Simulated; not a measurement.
# Photoemission and inverse photoemission of SnO

SnO in the orthorhombic space group Pmn2₁, a = 3.355 Å, b = 5.674 Å and c = 4.222 Å. An LDA calculation by the program (a plane-wave cutoff of 420 eV and 8 × 6 × 6 k-points); the density of states was taken on 12 × 8 × 10 k-points. Each shell's density of states is weighted with its atomic cross section and its angular factor (linearly polarised light, analyser at 0°) and broadened (Gaussian of 0.35 eV, Lorentzian of 0.2 eV growing by 0.03 eV per eV of depth). The inverse spectrum is the broadened density of empty states without matrix elements.

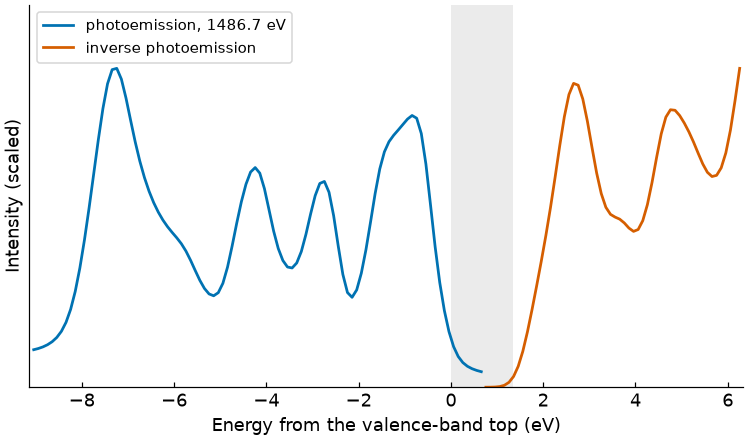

The levels leave a gap of 1.3 eV (shaded). Read at a tenth of each curve's maximum in the plot, the two spectra stand 1.4 eV apart: the photoemission edge reaches 0.1 eV into the gap, where the tails of deeper lines add a background and the inverse spectrum sets in 0.2 eV above the lowest empty state, since few states lie there. By the density of states the highest filled states are a mix of O 2p (41 %), Sn 5s (33 %) and Sn 5p (25 %); the lowest empty ones are mainly Sn 5p (67 %) with O 2p (15 %). Weighted with their cross sections, the filled states in the plot are a mix of Sn 5s (54 %) and Sn 5p (25 %).

LDA as a rule gives too small a gap. Whether SnO takes this structure at room conditions isn't tested here.

The run (SCF, bands and DOS, LDA, SnO, 4 atoms, k-mesh 8×6×6, cutoff 420 eV, dense mesh 12×8×10) took 36 s on 2 threads of Arm Neoverse V1, shared host.
